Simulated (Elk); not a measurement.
# PbF2 (Fluorocronite): convergence and level of theory in optics

Settings are changed, step by step, from a base run on PbF2 (Fluorocronite). The cell comes from an older database entry, whose edges can differ from later determinations, mostly by under a per cent.

Main program and level: Elk 11.2.3 (patched build); DFT, PBE, all-electron APW+lo, Dirac cores, scalar-relativistic bands, independent-particle optical response without local fields.

The database entry behind the starting cell differs from later determinations by our own check (0.1 to 0.3 % short, probably kX units), so it need not match the best structure at ambient conditions.

## Step 1: The structure

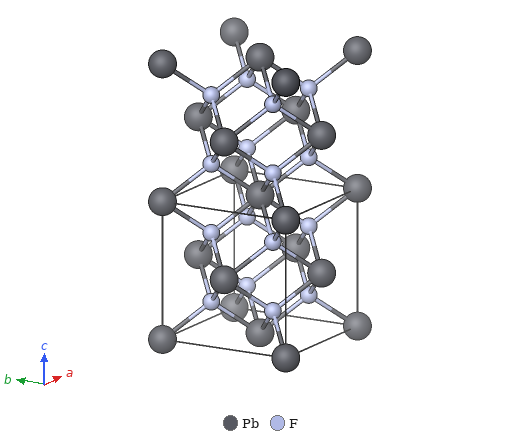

The starting structure, seen from a free direction (lead dark grey, fluorine light blue). 1×1×2 cells are drawn. This picture shows the conventional cell, with its axes. Some periodic images of atoms are drawn too.

Structure file:

```cif
data_structure
_symmetry_space_group_name_H-M 'Fm-3m'
_symmetry_Int_Tables_number 225
_cell_length_a 5.9273
_cell_length_b 5.9273
_cell_length_c 5.9273
_cell_angle_alpha 90.000
_cell_angle_beta 90.000
_cell_angle_gamma 90.000
_cell_volume 208.25
loop_
_atom_site_label
_atom_site_type_symbol
_atom_site_symmetry_multiplicity
_atom_site_Wyckoff_symbol
_atom_site_fract_x
_atom_site_fract_y
_atom_site_fract_z
_atom_site_occupancy
Pb1 Pb 4 a 0.00000 0.00000 0.00000 1
F1 F 8 c 0.25000 0.25000 0.75000 1
```

## Step 2: Ground state

The self-consistent density comes first; it also tells whether there is a gap, which decides the occupations and the need for a Drude term.

This step: DFT, PBE, all-electron APW+lo, Dirac cores, scalar-relativistic bands, ground state (Elk 11.2.3 (patched build)).

elk.in

```
tasks
  0
  120

xctype
  20

nempty
  14

lorbcnd
  .true.

rgkmax
  7.0

swidth
  0.0018375

maxscl
  100

epsengy
  1e-05

sppath
  './'

avec
  0.000000000000 5.600505726508 5.600505726508
  5.600505726508 0.000000000000 5.600505726508
  5.600505726508 5.600505726508 0.000000000000

atoms
  2
  'Pb.in'
  1
  0.000000000000 0.000000000000 0.000000000000   0.000 0.000 0.000
  'F.in'
  2
  0.750000000000 0.750000000000 0.750000000000   0.000 0.000 0.000
  0.250000000000 0.250000000000 0.250000000000   0.000 0.000 0.000

ngridk
  9 9 9
```

Command:

```
OMP_NUM_THREADS=4 elk
```

Numbers of over 12 decimals in the logs are rounded to 6 here.

The log of the run:

```text
┌─────────────────────────┐
│ Elk code version 11.2.3 │
└─────────────────────────┘

All units are atomic (Hartree, Bohr, etc.)

┌─────────────────────────────────────────────────┐
│ Ground-state run starting from atomic densities │
└─────────────────────────────────────────────────┘

Lattice vectors :
   0.000000000       5.600505727       5.600505727
   5.600505727       0.000000000       5.600505727
   5.600505727       5.600505727       0.000000000

Reciprocal lattice vectors :
 -0.5609480299      0.5609480299      0.5609480299
[...]
muffin-tins (core leakage)
  species : 1 (Pb)
[...]
species : 2 (F)
   atom 1                    :    8.992602002     ( -0.2954233254E-06)
   atom 2                    :    8.992602002     ( -0.2954233254E-06)
 total in muffin-tins        :    98.03665154
 total calculated charge     :    99.99844768
 total charge                :    100.0000000
 error                       :   0.1552324042E-02

┌──────────────────────────────┐
│ Self-consistent loop stopped │
└──────────────────────────────┘

Warning : core states of species 1 leak from the muffin-tin :   0.1159052886E-02

Wrote STATE.OUT
[key lines of the parts left out:]
total energy                :     -21128.539937373
```

Wall time 15 s (4 threads of Arm Neoverse V1, shared host); peak memory 0.12 GiB; 43 s of CPU time.

This step gave:

| Quantity | Value |
| --- | --- |
| total energy | -21129 Ha |
| Fermi energy | 2.003 eV |
| DOS at the Fermi level | 2.00e-9 states/eV/cell |
| gap on the k-mesh | 4.462 eV |
| direct gap on the mesh | 4.642 eV |

There is a gap, 4.46 eV on this mesh (points off the mesh can give less), so no carriers' term is needed.

## Step 3: Independent particles

The spectrum is a sum over vertical transitions between filled and empty bands at the fixed density, so many empty bands are needed.

This step: DFT, PBE, all-electron APW+lo, Dirac cores, scalar-relativistic bands, independent-particle optical response without local fields (Elk 11.2.3 (patched build)).

elk.in: that of step 2 with these lines changed.

```diff
@@ -1,4 +1,6 @@
 tasks
-  0
-  120
+  121
+
+optcomp
+  1 1
 
@@ -17,9 +19,7 @@
 swidth
-  0.0018375
+  0.0036749
 
-maxscl
-  100
-
-epsengy
-  1e-05
+wplot
+  400 100 0
+  0.0 0.80849
```

Command:

```
OMP_NUM_THREADS=4 elk
```

The log of the run:

```text
┌─────────────────────────────────┐
│ Elk code version 11.2.3 started │
└─────────────────────────────────┘

Info(readinput): the functional depends on the density's gradient
 muffin-tin radial points multiplied by    2.00000
 (not where nrmtscf is given)

┌────────────────────┐
│ Current task : 121 │
└────────────────────┘

Info(dielectric):
 dielectric tensor written to EPSILON_ij.OUT
 optical conductivity written to SIGMA_ij.OUT
 for components
  i = 1, j = 1

┌──────────────────┐
│ Elk code stopped │
└──────────────────┘
```

Run time: 2.5 s. Hardware: 4 threads; peak memory 0.04 GiB; 9.8 s of CPU time.

Read-outs, printed or worked out from the files:

- electronic dielectric constant ε∞, mean over x, y and z (by symmetry where fewer were run): 3.624
- main peak of Im epsilon, first axis: 5.377 eV
- centre of weight of the strongest loss peak in the window: 14.23 eV

The Im ε, E ∥ x has structure finer than the step of the table below, so its rows give means over 1 eV, whole bins alone (the curve runs from 0 to 21.9 eV). Peaks (eV: height): 5.4: 6.28, 6.4: 4.09, 7.0: 5.43, 7.8: 6.23, 9.5: 4.38, 11.0: 2.31, 19.5: 1.77.

Values under the direct gap are tails of Lorentzian lines. The Im ε, E ∥ x by photon energy; means over each step:

| photon energy (eV) | Im ε, E ∥ x |
| --- | --- |
| 1 | 0.00959 |
| 2 | 0.0228 |
| 3 | 0.0487 |
| 4 | 0.156 |
| 5 | 2.75 |
| 6 | 3.53 |
| 7 | 4.26 |
| 8 | 4.65 |
| 9 | 2.55 |
| 10 | 2.41 |
| 11 | 1.73 |
| 12 | 0.865 |
| 13 | 1.28 |
| 14 | 0.922 |
| 15 | 0.384 |
| 16 | 0.633 |
| 17 | 1.26 |
| 18 | 1.17 |
| 19 | 1.32 |
| 20 | 1.10 |
| 21 | 0.852 |

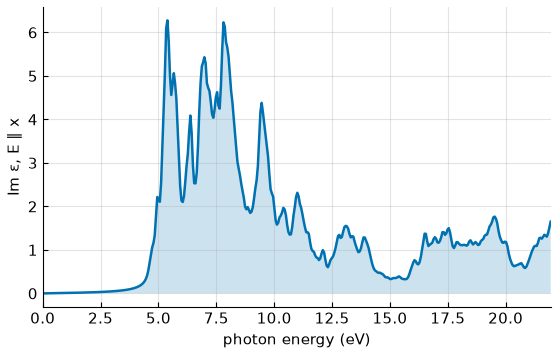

Im ε, E ∥ x, plotted against photon energy.

## Step 4: RPA with local fields

Local fields let the induced charge screen the field inside the cell, which as a rule lowers ε, most along directions where the density is uneven.

This step: DFT, PBE, all-electron APW+lo, Dirac cores, scalar-relativistic bands, RPA, optical limit (Elk 11.2.3 (patched build)).

elk.in: that of step 3 with these lines changed.

```diff
@@ -1,3 +1,9 @@
 tasks
-  121
+  320
+
+fxctype
+  1
+
+gmaxrf
+  2.2
```

Command:

```
OMP_NUM_THREADS=4 elk
```

The log of the run:

```text
┌─────────────────────────────────┐
│ Elk code version 11.2.3 started │
└─────────────────────────────────┘

Info(readinput): the functional depends on the density's gradient
 muffin-tin radial points multiplied by    2.00000
 (not where nrmtscf is given)

┌────────────────────┐
│ Current task : 320 │
└────────────────────┘

Info(tddftlr):
 Dielectric tensor written to EPSILON_TDDFT_ij.OUT
 Inverse written to EPSINV_TDDFT_ij.OUT
 Macroscopic part written to EPSM_TDDFT_ij.OUT
 for components
  i = 1, j = 1

 Faraday angle parameters Δδ and Δβ written to FARADAY.OUT
 MOKE Kerr angle written to KERR_TDDFT.OUT
 Magnetic linear dichroism (MLD) spectrum written to MLD.OUT

 Note that the q-vector is zero and therefore the head of the
 tensor is a 3 × 3 matrix and the wings are 3 × ngrf matrices

┌──────────────────┐
│ Elk code stopped │
└──────────────────┘
```

Run time: 6.6 min. Hardware: 4 threads; peak memory 0.14 GiB; 25 min of CPU time.

Numbers from this step:

| Item | Value |
| --- | --- |
| electronic dielectric constant ε∞, mean over x, y and z (by symmetry where fewer were run) | 3.147 |
| main peak of Im epsilon, first axis | 8.089 eV |
| centre of weight of the strongest loss peak in the window | 11.63 eV |

The runs together. The Im ε by photon energy; read off at these points:

| photon energy (eV) | base run | RPA with local fields |
| --- | --- | --- |
| 0.0 | 0 | - |
| 2.0 | 0.0223 | 0.0169 |
| 4.0 | 0.129 | 0.0871 |
| 5.4 | 6.19 | 3.90 |
| 6.0 | 2.13 | 2.00 |
| 6.4 | 3.94 | 3.47 |
| 7.0 | 5.39 | 4.61 |
| 8.0 | 5.56 | 5.61 |
| 9.5 | 4.22 | 4.02 |
| 10.0 | 1.99 | 1.97 |
| 12.0 | 0.824 | 0.551 |
| 14.0 | 1.17 | 0.782 |
| 16.0 | 0.698 | 0.550 |
| 18.0 | 1.13 | 0.954 |
| 20.0 | 1.18 | 1.14 |

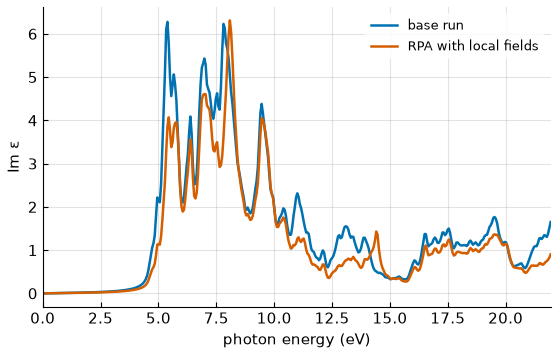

Im ε, plotted against photon energy.

ε∞ goes from 3.62 to 3.15, the main peak, at 5.38 eV before, now lies at 8.09 eV and the centre of weight of the strongest loss peak goes from 14.2 to 11.6 eV, at 24 times the base run's time with the bands' step included (this step alone took 6.6 min, against 2.5 s).

## Step 5: ALDA kernel

The adiabatic LDA kernel adds short-range exchange and correlation to the response; in crystals it binds no excitons.

This step: DFT, PBE, all-electron APW+lo, Dirac cores, scalar-relativistic bands, linear-response TDDFT with the ALDA kernel, optical limit (Elk 11.2.3 (patched build)).

elk.in: that of step 4 with these lines changed.

```diff
@@ -4,3 +4,3 @@
 fxctype
-  1
+  3
```

Command:

```
OMP_NUM_THREADS=4 elk
```

The log of the run:

```text
┌─────────────────────────────────┐
│ Elk code version 11.2.3 started │
└─────────────────────────────────┘

Info(readinput): the functional depends on the density's gradient
 muffin-tin radial points multiplied by    2.00000
 (not where nrmtscf is given)

┌────────────────────┐
│ Current task : 320 │
└────────────────────┘

Info(tddftlr):
 Dielectric tensor written to EPSILON_TDDFT_ij.OUT
 Inverse written to EPSINV_TDDFT_ij.OUT
 Macroscopic part written to EPSM_TDDFT_ij.OUT
 for components
  i = 1, j = 1

 Faraday angle parameters Δδ and Δβ written to FARADAY.OUT
 MOKE Kerr angle written to KERR_TDDFT.OUT
 Magnetic linear dichroism (MLD) spectrum written to MLD.OUT

 Note that the q-vector is zero and therefore the head of the
 tensor is a 3 × 3 matrix and the wings are 3 × ngrf matrices

┌──────────────────┐
│ Elk code stopped │
└──────────────────┘
```

Elapsed: 6.6 min, on 4 threads; peak memory 0.13 GiB.

This step gave:

```
electronic dielectric constant ε∞, mean over x, y and z (by symmetry where fewer were run) : 3.237
main peak of Im epsilon, first axis                                                        : 8.075 eV
centre of weight of the strongest loss peak in the window                                  : 11.59 eV
```

The Im ε has structure finer than the step of the table below, so its rows give means over 1 eV, whole bins alone (the curve runs from 0.0550 to 21.9 eV). Peaks (eV: height): RPA with local fields 5.4: 4.07, 6.4: 3.56, 7.0: 4.61, 8.1: 6.31, 9.5: 4.05, 14.4: 1.43, 19.5: 1.37; ALDA kernel 5.4: 4.39, 6.4: 3.69, 7.0: 4.80, 8.1: 6.34, 9.5: 4.20, 14.2: 1.29, 19.5: 1.42.

The runs together. Im ε against photon energy; means over each step:

| photon energy (eV) | RPA with local fields | ALDA kernel |
| --- | --- | --- |
| 1 | 0.00732 | 0.00770 |
| 2 | 0.0172 | 0.0181 |
| 3 | 0.0355 | 0.0377 |
| 4 | 0.101 | 0.109 |
| 5 | 1.55 | 1.73 |
| 6 | 3.02 | 3.12 |
| 7 | 3.64 | 3.76 |
| 8 | 4.19 | 4.30 |
| 9 | 2.34 | 2.43 |
| 10 | 2.36 | 2.29 |
| 11 | 1.17 | 1.23 |
| 12 | 0.583 | 0.642 |
| 13 | 0.686 | 0.821 |
| 14 | 0.875 | 0.958 |
| 15 | 0.460 | 0.397 |
| 16 | 0.499 | 0.548 |
| 17 | 1.01 | 1.11 |
| 18 | 0.983 | 1.05 |
| 19 | 1.10 | 1.17 |
| 20 | 1.02 | 1.00 |
| 21 | 0.589 | 0.615 |

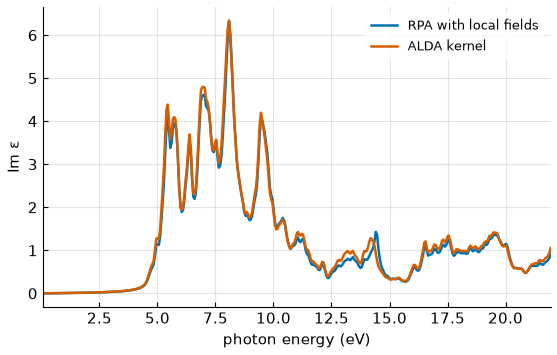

Im ε, plotted against photon energy.

Against “RPA with local fields”: ε∞ goes from 3.15 to 3.24, the main peak hardly moves (8.089 to 8.075 eV) and the centre of weight of the strongest loss peak stays at 11.6 eV, at about the same cost with the bands' step included (this step alone took 6.6 min, against 6.6 min).

## Step 6: Runs side by side

Times include the step that made the bands; memory is that of the last step alone.

Times are for 4 threads of Arm Neoverse V1, shared host. The series side by side:

| no. | run | main peak of Im epsilon, first axis (eV) | electronic dielectric constant ε∞, mean over x, y and z (by symmetry where fewer were run) | centre of weight of the strongest loss peak in the window (eV) | time | memory (GiB) |
| --- | --- | --- | --- | --- | --- | --- |
| 1 | independent particles | 5.377 | 3.624 | 14.23 | 17 s | 0.04 |
| 2 | RPA with local fields | 8.089 | 3.147 | 11.63 | 6.9 min | 0.14 |
| 3 | ALDA kernel | 8.075 | 3.237 | 11.59 | 6.8 min | 0.13 |

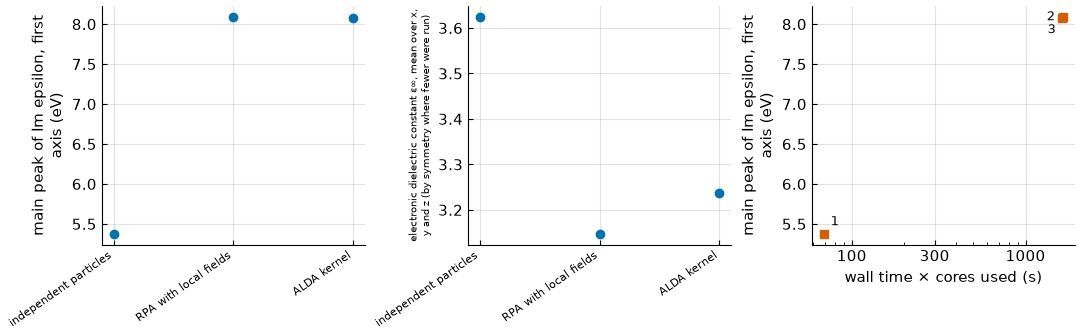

The series as plots; the last panel sets the first result against cost, with the runs numbered as in the table.

## Step 7: What came out

| Property | Result |
| --- | --- |
| electronic dielectric constant ε∞, mean over x, y and z (by symmetry where fewer were run) (independent particles) | 3.62 |
| main peak of Im epsilon, first axis | 5.38 eV |
| centre of weight of the strongest loss peak in the window, first axis | 14.2 eV |

**Reading.** ε∞ moves most in “RPA with local fields” (-13 %) and “ALDA kernel, local fields included” (-11 %). On the mesh the gap is 4.46 eV and the least direct gap 4.64 eV, so on this mesh the band edges lie at different points. In the base spectrum excitons and phonon-assisted transitions are missing, and so are local fields; PBE gaps are as a rule too small, which pulls the onset down and ε∞ up, while the missing spin-orbit coupling works the other way with such heavy atoms. Spin-orbit coupling is left out although heavy atoms are present. The sum runs over mesh points, so small or evenly spaced maxima can still be ripples of the mesh.

[Machine, clock and banner lines and Python warnings are left out of the logs.]

[Logs are printed without paths, hosts, clocks, repeated set-up lines and the standing remarks that a program may print on its own settings, such as how far it seeks lower states.]

[Hosts, paths, dates, database ids (printed as entryN), source tags and the programs' standing remarks are cut or masked in the printed files.]
